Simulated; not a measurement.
# Vibrational spectrum of crystalline MgO

MgO, hexagonal, space group P6̄m2 (No. 187), a = 2.909 Å and c = 2.657 Å. The plot shows phonons computed with PBEsol by linear response on a 4 × 4 × 4 mesh of wavevectors (a plane-wave cutoff of 420 eV and 12 × 12 × 8 k-points), at the computed lattice constants.

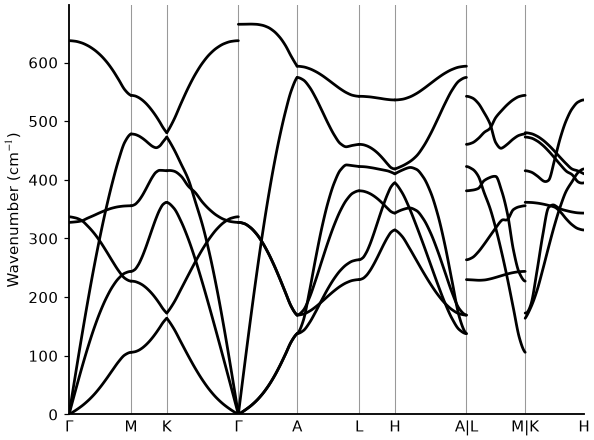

The primitive cell holds two atoms, which makes six branches: three acoustic ones and three optical ones. On the lines shown the spectrum ends at 666 cm⁻¹, at Γ. Along Γ–A, for example, the two lowest branches coincide: they are the transverse acoustic pair, which reaches 138 cm⁻¹ at A. The LO–TO splitting is included. It puts the highest mode at Γ, approached from A, at 665 cm⁻¹; without it all modes there would lie at 337 cm⁻¹ or below. The splitting depends on the direction from which Γ is reached, so some branches jump there.

```
     point            frequencies (cm⁻¹)
Γ (from M)       0.0 (3×), 328, 337, 637
         M  106, 227, 244, 356, 478, 544
         K  164, 173, 362, 416, 473, 480
         A  138 (2×), 169 (2×), 575, 594
         L  230, 264, 381, 423, 460, 542
         H  314, 343, 395, 410, 419, 536
```

MgO normally takes another structure (Fm3̄m).

Cost of the run (DFPT phonons, PBEsol, MgO, 2 atoms, k-mesh 12×12×8, cutoff 420 eV, q-mesh 4×4×4): 8.9 s of wall time on 1 × NVIDIA GB200 (shared by up to 2 runs) with 16 threads of Arm Neoverse V2, shared host.
